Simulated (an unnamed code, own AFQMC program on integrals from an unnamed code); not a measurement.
# AlBr+ (quartet): AFQMC on the coupled-cluster ladder at distance Al1–Br2 = 2.229 Å, cc-pVDZ

How near does AFQMC come to the top of the ladder for AlBr+ (quartet)?

The runs use the unnamed code, Gaussian basis, and an in-house AFQMC program on its integrals; all values are calculated; cc-pVDZ, frozen cores.

To be run: PBE (unrestricted); r2SCAN (unrestricted); PBE0 (unrestricted); B3LYP (unrestricted); wB97M-V (unrestricted); B2PLYP (unrestricted); CCSD(T) on UHF; CCSDT(Q) on UHF; Phaseless AFQMC, CISD trial on UHF.

2 further runs of the same task are left out: 2 that didn't finish. Runs told in other sessions of the task aren't counted.

## Step 1: The system

The geometry derives from a PBE0/def2-TZVP stationary point (not a proven minimum). One bond is set to the value named and the two fragments are kept rigid. No spin-orbit coupling is included. The filled d shell of Br may be among the frozen orbitals whatever the setting's name suggests.

2 atoms, charge 1, spin multiplicity 4.

Atoms are counted from 1 here; the program's logs count them from 0.

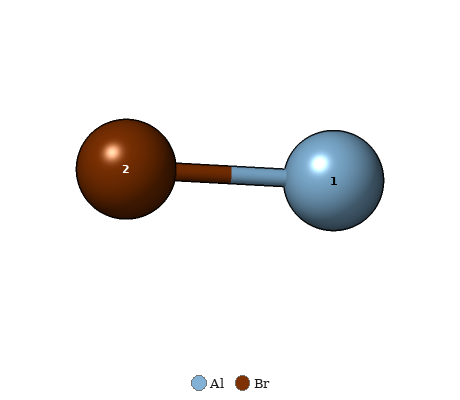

The structure; aluminium light blue, bromine brown; atoms are numbered from 1 in the order of the file.

## Step 2: PBE (unrestricted)

File in.yaml:

```yaml
crystal:
  periodic: [false, false, false]
  atoms:
    - {symbol: Al, position_ang: [0.000000, 0.000000, 0.000000]}
    - {symbol: Br, position_ang: [0.000000, 0.000000, 2.229000]}
basis:
  gaussian: {orbitals: cc-pVDZ}
total_charge: 1
magnetization: {spin_polarized: true, initial_magnetization: 3}
hamiltonian: {xc: {name: PBE}}
output: {orbitals: {seedname: orbitals}}
```

Launch:

```
$ dft run in.yaml --threads 1 --pin off --events-out ev --progress --plain --max-ram 1382MiB
```

The program printed:

```text
Functional definition: PBE
  name "PBE"
  cite "Perdew, Burke & Ernzerhof, Phys. Rev. Lett. 77, 3865 (1996) doi:10.1103/PhysRevLett.77.3865"
  parent pbe
  parameter kappa = 0.804
  parameter beta = 0.06672455060314922
  exchange = pbe_x(kappa = kappa, mu = beta*pi^2/3)
  correlation = pbe_c(beta = beta)
497 factors; integrals over basis functions are off by at most 6.0e-4 eV
mean field evaluation 1: about -76613.9661 eV, gradient 1.3e1 eV
mean field evaluation 2: about -76613.4507 eV, gradient 1.6e1 eV
mean field evaluation 4: about -76615.5266 eV, gradient 1.6e0 eV
mean field evaluation 8: about -76615.5448 eV, gradient 3.5e-3 eV
mean field evaluation 16: about -76615.5448 eV, gradient 1.2e-5 eV
mean field evaluation 32: about -76615.5447 eV, gradient 8.3e-2 eV
mean field evaluation 64: about -76615.3344 eV, gradient 5.8e-6 eV
mean field -76615.54475362 eV, -2815.5693378139 hartree, gradient 5.2e-6 eV, S^2 3.751804; 7 other end points of the search recorded, 0 dependent functions left out
reference -76615.54478630 eV, -2815.5693390151 hartree; 25, 22 occupied and 20, 23 virtual orbitals, 497 factors
Total energy: -76615.54478630 eV, -2815.5693390151 hartree
```

It took 4.5 s on 1 thread of Intel Xeon Platinum 8259CL at 2.50GHz (Skylake/Cascade Lake), shared host.

From the report: ⟨S²⟩ of the determinant 3.752 (pure quartet: 3.75).

## Step 3: r2SCAN (unrestricted)

in.yaml, as its differences from that of step 2:

```diff
@@ -9,3 +9,2 @@
 magnetization: {spin_polarized: true, initial_magnetization: 3}
-hamiltonian: {xc: {name: PBE}}
-output: {orbitals: {seedname: orbitals}}
+hamiltonian: {xc: {name: r2SCAN}}
```

The command is unchanged.

The program printed:

```text
Functional definition: r2SCAN
  name "r2SCAN"
  cite "Furness, Kaplan, Ning, Perdew & Sun, J. Phys. Chem. Lett. 11, 8208 (2020) doi:10.1021/acs.jpclett.0c02405"
  cite "Furness, Kaplan, Ning, Perdew & Sun, J. Phys. Chem. Lett. 11, 9248 (2020) doi:10.1021/acs.jpclett.0c03077"
  parent r2scan
  parameter k0 = 0.174
  parameter k1 = 0.065
  parameter a1 = 4.9479
  exchange = r2scan_x(k0 = k0, k1 = k1, a1 = a1)
  correlation = r2scan_c
497 factors; integrals over basis functions are off by at most 6.0e-4 eV
mean field evaluation 1: about -76627.3222 eV, gradient 1.2e1 eV
mean field evaluation 2: about -76627.7302 eV, gradient 1.1e1 eV
mean field evaluation 4: about -76628.4922 eV, gradient 5.4e-1 eV
mean field evaluation 8: about -76628.4910 eV, gradient 7.6e-4 eV
mean field evaluation 16: about -76628.6962 eV, gradient 2.3e-1 eV
mean field evaluation 32: about -76628.2921 eV, gradient 4.7e0 eV
mean field evaluation 64: about -76628.3332 eV, gradient 4.4e0 eV
mean field -76628.70638817 eV, -2816.0530189626 hartree, gradient 1.6e-5 eV, S^2 3.753868; 7 other end points of the search recorded, 0 dependent functions left out
reference -76628.70640025 eV, -2816.0530194066 hartree; 25, 22 occupied and 20, 23 virtual orbitals, 497 factors
Total energy: -76628.70640025 eV, -2816.0530194066 hartree
```

Run time: 13 s. Hardware: 1 thread of Intel Xeon Platinum 8259CL at 2.50GHz (Skylake/Cascade Lake), shared host.

From the report: ⟨S²⟩ of the determinant 3.754 (pure quartet: 3.75).

## Step 4: PBE0 (unrestricted)

in.yaml, as its differences from that of step 3:

```diff
@@ -9,2 +9,3 @@
 magnetization: {spin_polarized: true, initial_magnetization: 3}
-hamiltonian: {xc: {name: r2SCAN}}
+hamiltonian: {xc: {name: PBE0}}
+output: {orbitals: {seedname: orbitals}}
```

The command is unchanged.

The program printed:

```text
Functional definition: PBE0
  name "PBE0"
  cite "Adamo & Barone, J. Chem. Phys. 110, 6158 (1999) doi:10.1063/1.478522"
  cite "Perdew, Burke & Ernzerhof, Phys. Rev. Lett. 77, 3865 (1996) doi:10.1103/PhysRevLett.77.3865"
  parent pbe
  parameter a = 0.25
  parameter kappa = 0.804
  parameter beta = 0.06672455060314922
  exchange = (1 - a)*pbe_x(kappa = kappa, mu = beta*pi^2/3) + a*exact_x
  correlation = pbe_c(beta = beta)
497 factors; integrals over basis functions are off by at most 6.0e-4 eV
mean field evaluation 1: about -76617.5205 eV, gradient 1.1e1 eV
mean field evaluation 2: about -76618.0914 eV, gradient 8.0e0 eV
mean field evaluation 4: about -76618.4656 eV, gradient 3.3e-1 eV
mean field evaluation 8: about -76618.4672 eV, gradient 1.5e-3 eV
mean field evaluation 16: about -76618.6777 eV, gradient 2.1e-1 eV
mean field evaluation 32: about -76618.6200 eV, gradient 1.8e0 eV
mean field -76618.67704946 eV, -2815.6844475632 hartree, gradient 7.4e-6 eV, S^2 3.752732; 4 other end points of the search recorded, 0 dependent functions left out
reference -76618.67707404 eV, -2815.6844484663 hartree; 25, 22 occupied and 20, 23 virtual orbitals, 497 factors
Total energy: -76618.67707404 eV, -2815.6844484663 hartree
```

It took 4.8 s on 1 thread of Intel Xeon Platinum 8259CL at 2.50GHz (Skylake/Cascade Lake), shared host.

From the report: ⟨S²⟩ of the determinant 3.753 (pure quartet: 3.75).

## Step 5: B3LYP (unrestricted)

in.yaml, as its differences from that of step 4:

```diff
@@ -9,3 +9,2 @@
 magnetization: {spin_polarized: true, initial_magnetization: 3}
-hamiltonian: {xc: {name: PBE0}}
-output: {orbitals: {seedname: orbitals}}
+hamiltonian: {xc: {name: B3LYP}}
```

Launched as before.

The program printed:

```text
Functional definition: B3LYP
  name "B3LYP"
  cite "Stephens, Devlin, Chabalowski & Frisch, J. Phys. Chem. 98, 11623 (1994) doi:10.1021/j100096a001"
  cite "Becke, Phys. Rev. A 38, 3098 (1988) doi:10.1103/PhysRevA.38.3098"
  cite "Lee, Yang & Parr, Phys. Rev. B 37, 785 (1988) doi:10.1103/PhysRevB.37.785"
  cite "Vosko, Wilk & Nusair, Can. J. Phys. 58, 1200 (1980) doi:10.1139/p80-159"
  parameter a0 = 0.2
  parameter ax = 0.72
  parameter ac = 0.81
  exchange = (1 - a0 - ax)*slater_x + ax*b88_x + a0*exact_x
  correlation = (1 - ac)*vwn_rpa_c + ac*lyp_c
497 factors; integrals over basis functions are off by at most 6.0e-4 eV
mean field evaluation 1: about -76629.7360 eV, gradient 1.2e1 eV
mean field evaluation 2: about -76630.2049 eV, gradient 9.8e0 eV
mean field evaluation 4: about -76630.7724 eV, gradient 3.8e-1 eV
mean field evaluation 8: about -76630.7736 eV, gradient 8.2e-4 eV
mean field evaluation 16: about -76630.9744 eV, gradient 2.1e-1 eV
mean field evaluation 32: about -76630.9737 eV, gradient 9.1e-2 eV
mean field -76630.97374652 eV, -2816.1363428452 hartree, gradient 7.7e-7 eV, S^2 3.752114; 5 other end points of the search recorded, 0 dependent functions left out
reference -76630.97393275 eV, -2816.1363496888 hartree; 25, 22 occupied and 20, 23 virtual orbitals, 497 factors
Total energy: -76630.97393275 eV, -2816.1363496888 hartree
```

It took 6 s on 1 thread of Intel Xeon Platinum 8259CL at 2.50GHz (Skylake/Cascade Lake), shared host.

From the report: ⟨S²⟩ of the determinant 3.752 (pure quartet: 3.75).

## Step 6: wB97M-V (unrestricted)

in.yaml, as its differences from that of step 5:

```diff
@@ -9,2 +9,3 @@
 magnetization: {spin_polarized: true, initial_magnetization: 3}
-hamiltonian: {xc: {name: B3LYP}}
+hamiltonian: {xc: {name: wB97M-V}}
+output: {orbitals: {seedname: orbitals}}
```

Launched as before.

The program printed:

```text
Functional definition: wB97M-V
  name "wB97M-V"
  cite "Mardirossian & Head-Gordon, J. Chem. Phys. 144, 214110 (2016) doi:10.1063/1.4952647"
  cite "Becke, J. Chem. Phys. 107, 8554 (1997) doi:10.1063/1.475007"
  cite "Vydrov & Van Voorhis, J. Chem. Phys. 133, 244103 (2010) doi:10.1063/1.3521275"
  # Of w^i u^j: cxij and so on, Table III.
  parameter omega = 0.3/bohr
  parameter cx = 0.15
  parameter cx01 = 1.007
  parameter cx10 = 0.259
  parameter css00 = 0.443
  parameter css04 = -1.437
  parameter css10 = -4.535
  parameter css20 = -3.390
  parameter css43 = 4.278
  parameter cos00 = 1.000
  parameter cos10 = 1.358
  parameter cos20 = 2.924
  parameter cos21 = -8.812
  parameter cos60 = -1.390
  parameter cos61 = 9.142
  parameter b = 6.0
  parameter c = 0.01
  gx(w, u) = 1 - cx + cx01*u + cx10*w
  gss(w, u) = css00 + css04*u^4 + css10*w + css20*w^2 + css43*w^4*u^3
  gos(w, u) = cos00 + cos10*w + (cos20 + cos21*u)*w^2 + (cos60 + cos61*u)*w^6
  exchange = spin_sum(e_x_unif_sr(omega)*gx(b97_w, b97_u_x)) + cx*exact_x_sr(omega) + exact_x_lr(omega)
  correlation = spin_sum(e_c_pw_mod_same_spin*gss(b97_w, b97_u_same))
      + integral(e_c_pw_mod_opposite_spin*gos(b97_w_opposite, b97_u_opposite)) + vv10(b, c)
497 factors; integrals over basis functions are off by at most 6.0e-4 eV
115 factors; integrals over basis functions are off by at most 1.5e-5 eV
mean field evaluation 1: about -76624.5138 eV, gradient 8.1e0 eV
mean field evaluation 2: about -76625.0259 eV, gradient 3.7e0 eV
mean field evaluation 4: about -76625.1372 eV, gradient 3.0e-1 eV
mean field evaluation 8: about -76625.1390 eV, gradient 5.0e-3 eV
mean field evaluation 16: about -76625.2210 eV, gradient 5.6e-1 eV
mean field evaluation 32: about -76625.1724 eV, gradient 2.8e-1 eV
mean field -76625.33738924 eV, -2815.9292105356 hartree, gradient 1.5e-5 eV, S^2 3.751840; 3 other end points of the search recorded, 0 dependent functions left out
reference -76625.33741983 eV, -2815.9292116597 hartree; 25, 22 occupied and 20, 23 virtual orbitals, 497 factors
Total energy: -76625.33741983 eV, -2815.9292116597 hartree
```

It took 12 s on 1 thread of Intel Xeon Platinum 8259CL at 2.50GHz (Skylake/Cascade Lake), shared host.

From the report: ⟨S²⟩ of the determinant 3.752 (pure quartet: 3.75).

## Step 7: B2PLYP (unrestricted)

in.yaml, as its differences from that of step 6:

```diff
@@ -9,3 +9,3 @@
 magnetization: {spin_polarized: true, initial_magnetization: 3}
-hamiltonian: {xc: {name: wB97M-V}}
-output: {orbitals: {seedname: orbitals}}
+hamiltonian: {xc: {name: B2PLYP}}
+correlation: {electrons: outside_noble_gas}
```

Launched as before.

The program printed:

```text
Functional definition: B2PLYP
  name "B2PLYP"
  cite "Grimme, J. Chem. Phys. 124, 034108 (2006) doi:10.1063/1.2148954"
  cite "Becke, Phys. Rev. A 38, 3098 (1988) doi:10.1103/PhysRevA.38.3098"
  cite "Lee, Yang & Parr, Phys. Rev. B 37, 785 (1988) doi:10.1103/PhysRevB.37.785"
  parameter a = 0.53
  parameter c = 0.27
  exchange = (1 - a)*b88_x + a*exact_x
  correlation = (1 - c)*lyp_c + c*(mp2_os + mp2_ss)
497 factors; integrals over basis functions are off by at most 6.0e-4 eV
mean field evaluation 1: about -76612.9520 eV, gradient 9.0e0 eV
mean field evaluation 2: about -76612.9549 eV, gradient 9.0e0 eV
mean field evaluation 4: about -76613.6965 eV, gradient 8.7e-1 eV
mean field evaluation 8: about -76613.7125 eV, gradient 2.1e-2 eV
mean field evaluation 16: about -76613.7125 eV, gradient 3.5e-6 eV
mean field evaluation 32: about -76613.7125 eV, gradient 4.4e-5 eV
mean field -76613.91999377 eV, -2815.5096289909 hartree, gradient 2.9e-6 eV, S^2 3.753965; 4 other end points of the search recorded, 0 dependent functions left out
19 core orbitals not correlated: weight in the atoms' cores, before any rotation towards them, 1.000 or more for the frozen orbitals, at most 0.000 for the correlated occupied ones
reference -76613.92011119 eV, -2815.5096333061 hartree; 6, 3 occupied and 20, 23 virtual orbitals, 497 factors
second order -3.57382929 eV of doubles, -0.00000000 eV of singles
Total energy: -76614.88504510 eV, -2815.5450939732 hartree
```

It took 4.6 s on 1 thread of Intel Xeon Platinum 8259CL at 2.50GHz (Skylake/Cascade Lake), shared host.

From the report: ⟨S²⟩ of the determinant 3.754 (pure quartet: 3.75).

[end of part 1 of 2]
